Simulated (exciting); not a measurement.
# X-ray absorption near the N K edge of Ca₂NF from the Bethe–Salpeter equation

Ca₂NF, trigonal, space group R3̄m (No. 166); a = 3.543 Å and c = 17.465 Å. The absorbing N atom has six Ca at 2.40 Å as nearest neighbours. The N K edge comes from the Bethe–Salpeter equation on LDA bands in exciting, an all-electron program, with 33 empty bands on 3 × 3 × 3 k-points and a Lorentzian half width of 0.45 eV. The curves differ in how much of the interaction between the excited electron and the core hole they keep.

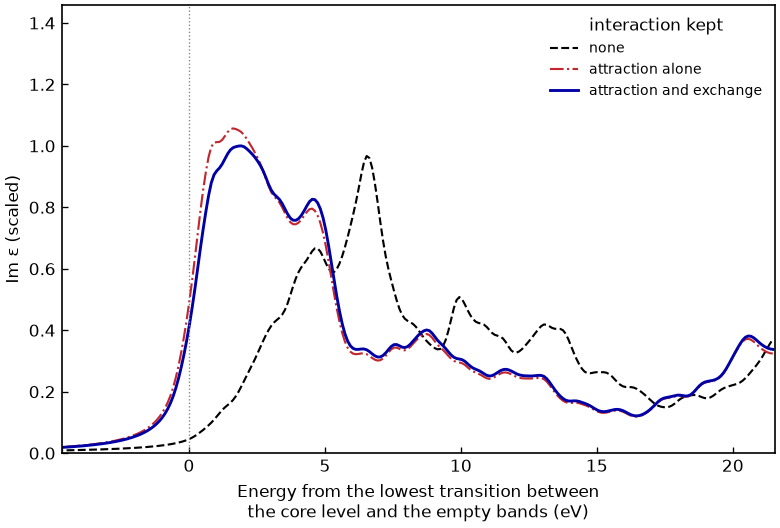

In the range drawn the curve without any interaction is highest at 6.6 eV, the one with the full interaction at 1.9 eV. Of the absorption drawn, the part below 3 eV rises from 8 to 33 %: the attraction between the electron and the hole moves weight down. The first bright line lies 0.3 eV below the plot's zero, too little on such a mesh to tell whether the core hole binds the electron. On 27 k-points such energies aren't converged. The exchange part pushes the other way: without it the part below 3 eV would be 35 %. With 27 k-points the small features at higher energy aren't all real. The run says nothing on whether this crystal structure is the stable one.

Unless a measurement is named, the values are calculated.

Measured cost of this study's runs, whether or not they are used above (exciting, LDA, LAPW, Ca2NF, 4 atoms), on shared hosts:

| run | k-mesh | empty bands | hardware | runs | wall time |
| --- | --- | --- | --- | --- | --- |
| SCF | 4×4×4 | – | 2 MPI ranks of Arm Neoverse V1 | 2 | 36 to 38 s each |
| core-level BSE | 3×3×3 | 33 | 2 MPI ranks of Arm Neoverse V1 | 1 | 15 min |
| independent-particle core spectrum, from stored matrix elements | 3×3×3 | 33 | 2 threads of Arm Neoverse V1 | 1 | 1.5 s |
| core-level BSE without exchange, from stored matrix elements | 3×3×3 | 33 | 2 threads of Arm Neoverse V1 | 1 | 9 s |

Each time is that of one step. Some steps read the files of earlier runs, which need not all be listed here.
